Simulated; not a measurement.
# Structure of Rb₂PbO₂

Rb₂PbO₂, triclinic, space group P1̄ (No. 2); a = 7.534 Å, b = 7.755 Å, c = 10.371 Å, α = 84.6°, β = 70.1° and γ = 61.1°. Cell and atoms were relaxed with PBEsol.

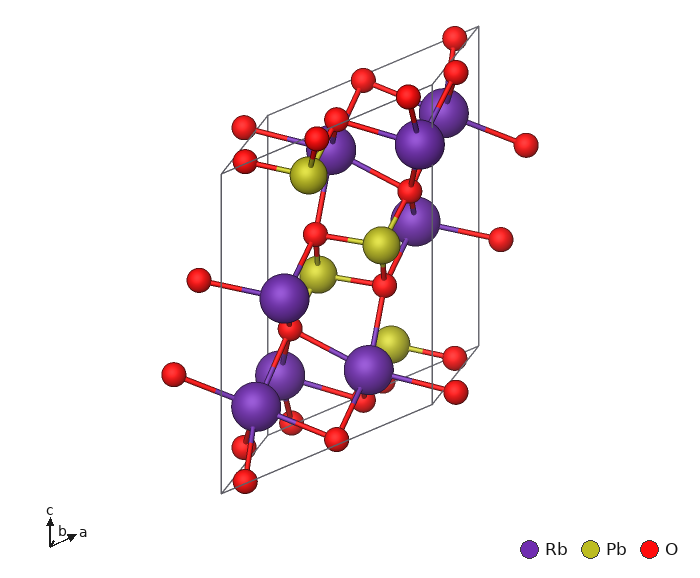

Thin lines mark the conventional cell. Atoms beyond the cell are drawn where they complete the neighbours of those inside.

Of the 8 Rb atoms in the cell, 2 have four O neighbours, three at 2.78–2.84 Å and one at 2.99 Å. 2 have three O neighbours, 2.76–2.80 Å away. The other 4 have five O neighbours, 2.78–2.98 Å away, at the corners of a distorted square pyramid. Each Pb has three O neighbours, 2.12–2.27 Å away. Taken together, the bonds run through the whole crystal in three dimensions.

The conventional cell holds 4 formula units in 497.3 Å³, which makes a density of 5.48 g/cm³. The structure is taken as given: this run doesn't tell whether it is the form that the compound takes at room conditions.

Run time: 3.4 min on 4 threads of Arm Neoverse V1, shared host (cell relaxation, PBEsol, Rb2PbO2, 20 atoms, k-mesh 5×4×3, cutoff 420 eV).
